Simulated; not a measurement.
# Molecular dynamics of C4H2F8 (part 1 of 2)

System: C4H2F8.
Method: RKS BLYP-d3bj/def2-SVP.

The geometry comes from this level: PBE0-D4/def2-TZVP. Figures and captions count atoms from 1; the log counts them from 0 in places.

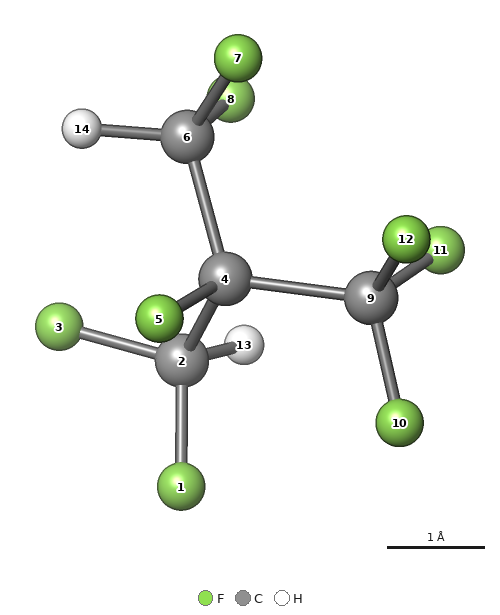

**Figure 1.** The input geometry (ball-and-stick view, seen at a tilt; atoms are numbered from 1 in the order of the input).

**Input**
```yaml
crystal:
  periodic: [false, false, false]
  atoms:
    - {symbol: F, position_ang: [-0.864252, -0.199549, 2.250181]}
    - {symbol: C, position_ang: [-1.046415, 0.208825, 0.987242]}
    - {symbol: F, position_ang: [-1.467913, 1.494180, 1.029046]}
    - {symbol: C, position_ang: [0.283503, 0.155321, 0.213107]}
    - {symbol: F, position_ang: [1.260048, 0.734595, 0.966343]}
    - {symbol: C, position_ang: [0.144754, 1.002425, -1.065301]}
    - {symbol: F, position_ang: [1.206279, 0.847861, -1.870858]}
    - {symbol: F, position_ang: [-0.961827, 0.630835, -1.743902]}
    - {symbol: C, position_ang: [0.707786, -1.304856, -0.055678]}
    - {symbol: F, position_ang: [0.727688, -2.006957, 1.073171]}
    - {symbol: F, position_ang: [-0.161449, -1.882954, -0.887083]}
    - {symbol: F, position_ang: [1.916448, -1.364871, -0.590997]}
    - {symbol: H, position_ang: [-1.819036, -0.399847, 0.509914]}
    - {symbol: H, position_ang: [0.061386, 2.055891, -0.786387]}
basis:
  gaussian: {orbitals: def2-SVP}
hamiltonian: {xc: {name: BLYP}, dispersion: d3bj}
md: {timestep: 2 fs, n_steps: 20, ensemble: nve, temperature: 1000, initial_velocities: maxwell_boltzmann, seed: 961}
```

Machine: 4 CPU threads, shared host.

Command:
```bash
dft run in.yaml --threads 4 --pin off --events-out ev --progress --plain --max-ram 46080MiB --backend cuda --devices 0, --max-vram 37GiB
```

**Log**
```
Functional definition: BLYP
  name "BLYP"
  cite "Becke, Phys. Rev. A 38, 3098 (1988) doi:10.1103/PhysRevA.38.3098"
  cite "Lee, Yang & Parr, Phys. Rev. B 37, 785 (1988) doi:10.1103/PhysRevB.37.785"
  parameter beta = 0.0042
  parameter a = 0.04918
  parameter b = 0.132
  parameter c = 0.2533
  parameter d = 0.349
  exchange = b88_x(beta = beta)
  correlation = lyp_c(a = a, b = b, c = c, d = d)
1932 factors; their error is unknown
mean field evaluation 1: about -25887.0836 eV, gradient 5.6e1 eV
mean field evaluation 2: about -25882.4303 eV, gradient 8.2e1 eV
mean field evaluation 4: about -25891.8165 eV, gradient 3.3e0 eV
mean field evaluation 8: about -25891.8384 eV, gradient 1.1e-1 eV
mean field evaluation 16: about -25891.6934 eV, gradient 6.4e-4 eV
mean field -25891.69339919 eV, -951.5021824001 hartree, gradient 2.8e-5 eV, S^2 0.000000; 0 other end points of the search recorded, 0 dependent functions left out
the calculation of the forces begins
reference -25891.69364884 eV, -951.5021915746 hartree; 49, 49 occupied and 129, 129 virtual orbitals, 1932 factors
md step     0: t =     0.00 fs  T =  1000.0 K  F+E_penalty+E_count = -25892.35718344 eV  E_kin = 1.551120 eV  conserved = -25890.80606345 eV  (30 SCF iters)
these checks for a lower state are left out or cut short: starts, cluster_reference, orbital_swaps, neighbouring_geometries, increment
1932 factors; their error is unknown
mean field -25891.49632060 eV, -951.4949398956 hartree, gradient 2.5e-5 eV, S^2 0.000000; 0 other end points of the search recorded, 0 dependent functions left out
[... from here on the field's lines of each further geometry are left out, up to the last ...]
md step     1: t =     2.00 fs  T =   875.7 K  F+E_penalty+E_count = -25892.15534573 eV  E_kin = 1.358304 eV  conserved = -25890.79704155 eV  (30 SCF iters, 5 dispersion substeps)
md step     2: t =     4.00 fs  T =   619.7 K  F+E_penalty+E_count = -25891.72987771 eV  E_kin = 0.961217 eV  conserved = -25890.76866053 eV  (30 SCF iters, 5 dispersion substeps)
md step     3: t =     6.00 fs  T =   469.4 K  F+E_penalty+E_count = -25891.48802494 eV  E_kin = 0.728125 eV  conserved = -25890.75990020 eV  (31 SCF iters, 5 dispersion substeps)
md step     4: t =     8.00 fs  T =   510.5 K  F+E_penalty+E_count = -25891.56564262 eV  E_kin = 0.791882 eV  conserved = -25890.77376063 eV  (32 SCF iters, 5 dispersion substeps)
md step     5: t =    10.00 fs  T =   637.7 K  F+E_penalty+E_count = -25891.77474188 eV  E_kin = 0.989197 eV  conserved = -25890.78554457 eV  (31 SCF iters, 5 dispersion substeps)
md step     6: t =    12.00 fs  T =   718.6 K  F+E_penalty+E_count = -25891.91186832 eV  E_kin = 1.114604 eV  conserved = -25890.79726459 eV  (32 SCF iters, 5 dispersion substeps)
md step     7: t =    14.00 fs  T =   656.0 K  F+E_penalty+E_count = -25891.80404051 eV  E_kin = 1.017507 eV  conserved = -25890.78653365 eV  (31 SCF iters, 5 dispersion substeps)
md step     8: t =    16.00 fs  T =   519.9 K  F+E_penalty+E_count = -25891.58074078 eV  E_kin = 0.806471 eV  conserved = -25890.77427002 eV  (32 SCF iters, 5 dispersion substeps)
md step     9: t =    18.00 fs  T =   413.2 K  F+E_penalty+E_count = -25891.41660710 eV  E_kin = 0.640937 eV  conserved = -25890.77567029 eV  (31 SCF iters, 5 dispersion substeps)
md step    10: t =    20.00 fs  T =   353.2 K  F+E_penalty+E_count = -25891.31648086 eV  E_kin = 0.547843 eV  conserved = -25890.76863790 eV  (32 SCF iters, 5 dispersion substeps)
md step    11: t =    22.00 fs  T =   394.7 K  F+E_penalty+E_count = -25891.38361609 eV  E_kin = 0.612236 eV  conserved = -25890.77137966 eV  (32 SCF iters, 5 dispersion substeps)
md step    12: t =    24.00 fs  T =   500.2 K  F+E_penalty+E_count = -25891.55954924 eV  E_kin = 0.775898 eV  conserved = -25890.78365167 eV  (32 SCF iters, 5 dispersion substeps)
md step    13: t =    26.00 fs  T =   585.2 K  F+E_penalty+E_count = -25891.68677142 eV  E_kin = 0.907667 eV  conserved = -25890.77910450 eV  (32 SCF iters, 5 dispersion substeps)
md step    14: t =    28.00 fs  T =   655.3 K  F+E_penalty+E_count = -25891.80551168 eV  E_kin = 1.016434 eV  conserved = -25890.78907765 eV  (31 SCF iters, 5 dispersion substeps)
md step    15: t =    30.00 fs  T =   642.5 K  F+E_penalty+E_count = -25891.78832383 eV  E_kin = 0.996598 eV  conserved = -25890.79172549 eV  (31 SCF iters, 5 dispersion substeps)
md step    16: t =    32.00 fs  T =   556.5 K  F+E_penalty+E_count = -25891.63468586 eV  E_kin = 0.863270 eV  conserved = -25890.77141612 eV  (30 SCF iters, 5 dispersion substeps)
md step    17: t =    34.00 fs  T =   506.3 K  F+E_penalty+E_count = -25891.57098042 eV  E_kin = 0.785334 eV  conserved = -25890.78564601 eV  (30 SCF iters, 5 dispersion substeps)
md step    18: t =    36.00 fs  T =   458.2 K  F+E_penalty+E_count = -25891.48643932 eV  E_kin = 0.710734 eV  conserved = -25890.77570500 eV  (30 SCF iters, 5 dispersion substeps)
md step    19: t =    38.00 fs  T =   462.2 K  F+E_penalty+E_count = -25891.49259922 eV  E_kin = 0.716877 eV  conserved = -25890.77572183 eV  (31 SCF iters, 5 dispersion substeps)
the calculation of the forces begins
reference -25890.94723625 eV, -951.4747614177 hartree; 49, 49 occupied and 129, 129 virtual orbitals, 1932 factors
1932 factors; their error is unknown
mean field evaluation 192: about -25891.0915 eV, gradient 1.0e-1 eV
mean field -25890.94698912 eV, -951.4747523359 hartree, gradient 3.0e-5 eV, S^2 0.000000; 1 other end points of the search recorded, 0 dependent functions left out
the calculation of the forces begins
reference -25890.94723625 eV, -951.4747614177 hartree; 49, 49 occupied and 129, 129 virtual orbitals, 1932 factors
md step    20: t =    40.00 fs  T =   533.5 K  F+E_penalty+E_count = -25891.60982646 eV  E_kin = 0.827490 eV  conserved = -25890.78233634 eV  (31 SCF iters, 5 dispersion substeps)
```

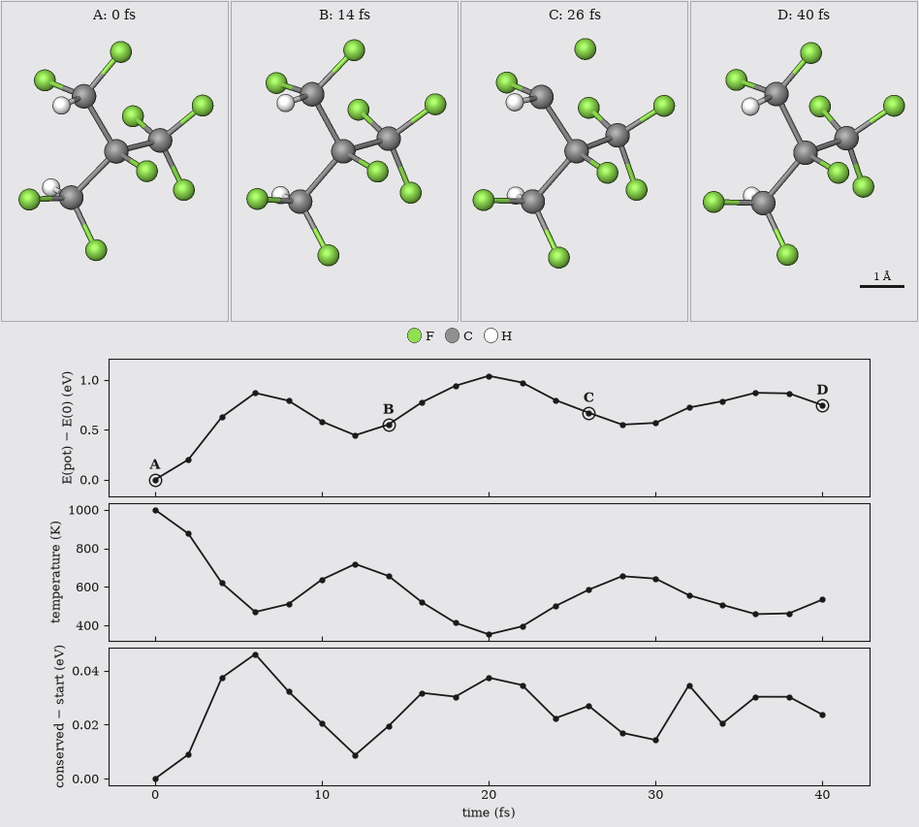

**Figure 2.** Frames of the molecular dynamics (ball-and-stick, seen at a tilt) above the curves, on which the letters mark them. The trajectory kept here has 21 frames over 40 fs. The temperature starts at 1000 K, ranges from 353 to 1000 K and averages 513 K over the second half. The potential energy ends 0.747 eV above its first value. The conserved quantity stays within 0.046 eV. After an unweighted best fit of the last frame on the first, the root-mean-square displacement is 0.18 Å, and F10 has moved furthest (0.29 Å).

```
Total energy: -25891.61007359 eV, -951.4991202408 hartree
Atom 0 at    -0.731650    -0.013229     2.411002 Å, force     0.758896    -0.099840     1.459380 eV/Å
Atom 1 at    -0.981580     0.230507     1.137710 Å, force    -0.210582    -1.041584    -1.809483 eV/Å
Atom 2 at    -1.657011     1.377781     1.029380 Å, force    -0.278561     1.652499    -0.154195 eV/Å
Atom 3 at     0.310391     0.208452     0.259212 Å, force     0.344548    -0.688235    -0.734001 eV/Å
Atom 4 at     1.316179     0.740802     1.022777 Å, force     0.713750     0.568428    -0.061634 eV/Å
Atom 5 at     0.206263     0.921858    -1.108353 Å, force    -4.788027     2.890869     3.396435 eV/Å
Atom 6 at     1.227734     0.831188    -1.838429 Å, force     3.396777    -0.722022    -2.590264 eV/Å
Atom 7 at    -0.960351     0.485816    -1.764331 Å, force     0.772784     0.271442     0.220450 eV/Å
Atom 8 at     0.700666    -1.223099    -0.097501 Å, force    -0.235307    -2.012208    -1.427267 eV/Å
Atom 9 at     0.517669    -1.984882     0.953313 Å, force     0.094549    -1.293624     1.850127 eV/Å
Atom 10 at    -0.100508    -1.772683    -1.091729 Å, force    -0.343300     0.635122     0.390190 eV/Å
Atom 11 at     1.942193    -1.448735    -0.579904 Å, force     0.503324     0.939056     0.521675 eV/Å
Atom 12 at    -1.624813    -0.544515     0.747220 Å, force    -0.767091    -0.862394    -0.330926 eV/Å
Atom 13 at     0.025357     1.993832    -0.774773 Å, force     0.038241    -0.237507    -0.730487 eV/Å
Dipole moment:    -0.055205     0.166866     0.014133 e Å
```

**Trajectory as extended XYZ (Å, eV, eV/Å), 15 of the 21 frames kept, from step=0 to step=20**
```
14
Properties=species:S:1:pos:R:3:forces:R:3 step=0 time_fs=0.0 energy=-25892.35718 temperature=1000.0
F    -0.8643   -0.1995    2.2502    0.1630  -0.3996   0.9316
C    -1.0464    0.2088    0.9872    0.1050  -0.1437  -0.1888
F    -1.4679    1.4942    1.0290   -0.3568   0.9790  -0.0334
C     0.2835    0.1553    0.2131   -0.4065  -0.1947  -0.2983
F     1.2600    0.7346    0.9663    0.7187   0.4280   0.5829
C     0.1448    1.0024   -1.0653    0.0509   0.0201   0.2438
F     1.2063    0.8479   -1.8709    0.8486  -0.1010  -0.5599
F    -0.9618    0.6308   -1.7439   -0.8635  -0.2740  -0.4630
C     0.7078   -1.3049   -0.0557   -0.0967   0.5570   0.0720
F     0.7277   -2.0070    1.0732   -0.0147  -0.5981   1.0673
F    -0.1614   -1.8830   -0.8871   -0.8356  -0.4823  -0.7702
F     1.9164   -1.3649   -0.5910    1.1132  -0.0010  -0.5012
H    -1.8190   -0.3998    0.5099   -0.3810  -0.3629  -0.3222
H     0.0614    2.0559   -0.7864   -0.0445   0.5731   0.2395
14
Properties=species:S:1:pos:R:3:forces:R:3 step=1 time_fs=2.0 energy=-25892.15535 temperature=875.7
F    -0.8596   -0.1930    2.2558    0.5171  -0.4530   2.0994
C    -1.0571    0.2134    1.0230   -0.4465  -1.2975  -2.1566
F    -1.4698    1.4788    1.0218   -0.6969   1.7712   0.2011
C     0.2758    0.1716    0.2087   -0.3269  -0.5974  -0.0028
F     1.2575    0.7286    0.9625    0.9471   0.6670   0.8713
C     0.1742    1.0028   -1.0751   -1.7484   1.0519   0.3730
F     1.2020    0.8526   -1.8618    2.3314  -0.9626  -1.6634
F    -0.9626    0.6162   -1.7352   -0.5184  -0.2614  -0.3346
C     0.7160   -1.2929   -0.0472   -0.7337  -0.1152  -0.9255
F     0.7190   -2.0017    1.0820   -0.0059  -0.3502   0.6189
F    -0.1727   -1.8783   -0.9177    0.0502   0.0285   0.2109
F     1.9281   -1.3711   -0.5954    0.6030   0.0716  -0.1382
H    -1.8608   -0.4434    0.5767    0.4349   0.3268  -0.1494
H     0.1204    2.1005   -0.9477   -0.4071   0.1203   0.9959
14
Properties=species:S:1:pos:R:3:forces:R:3 step=3 time_fs=6.0 energy=-25891.48802 temperature=469.4
F    -0.8466   -0.1826    2.2816    0.8738  -0.3270   2.9983
C    -1.0830    0.2081    1.0697    0.1632  -1.6017  -3.4543
F    -1.4784    1.4599    1.0090   -1.1629   2.4600   0.4957
C     0.2580    0.1973    0.2007    0.2602  -1.1748   0.4762
F     1.2584    0.7210    0.9604    0.8792   0.8344   1.0547
C     0.2113    1.0178   -1.0907   -3.9894   2.4547   0.5275
F     1.2102    0.8547   -1.8556    3.8660  -1.9448  -2.7308
F    -0.9667    0.5855   -1.7197    0.0927   0.0124  -0.2181
C     0.7243   -1.2720   -0.0414   -1.0755  -1.1413  -1.8922
F     0.7016   -1.9927    1.1023    0.0202   0.2114  -0.4507
F    -0.1935   -1.8681   -0.9760    1.1251   0.5684   1.4675
F     1.9539   -1.3829   -0.6044   -0.5125   0.2191   0.5166
H    -1.8837   -0.4816    0.6901    0.2873   0.3153  -0.5478
H     0.1804    2.1707   -1.1352   -0.8273  -0.8859   1.7575
14
Properties=species:S:1:pos:R:3:forces:R:3 step=4 time_fs=8.0 energy=-25891.56564 temperature=510.5
F    -0.8376   -0.1786    2.3035    0.6965  -0.1048   2.2833
C    -1.0963    0.1973    1.0766    1.3125  -0.6333  -2.5453
F    -1.4860    1.4578    1.0039   -1.1870   2.1507   0.5470
C     0.2498    0.2048    0.1987    0.6190  -1.2198   0.5281
F     1.2616    0.7197    0.9626    0.6021   0.7540   0.9439
C     0.2117    1.0370   -1.0959   -3.5385   0.9976   0.3417
F     1.2258    0.8501   -1.8607    3.0149  -1.5869  -2.1209
F    -0.9688    0.5700   -1.7126    0.2589   0.2532  -0.2802
C     0.7233   -1.2663   -0.0471   -0.9371  -1.3676  -1.9095
F     0.6930   -1.9878    1.1117    0.0162   0.4237  -0.9692
F    -0.2009   -1.8615   -1.0013    1.3932   0.6421   1.7976
F     1.9657   -1.3882   -0.6076   -0.9984   0.2631   0.7284
H    -1.8705   -0.4766    0.7215   -0.5227  -0.3810  -0.8927
H     0.1652    2.1578   -1.1322   -0.7295  -0.1912   1.5478
```

The run behind this (14 atoms in its input) needed 30 s of wall time on one NVIDIA H100 GPU, with 4 threads of AMD EPYC 7R13. The machine and GPU were shared, and the program was a development build.
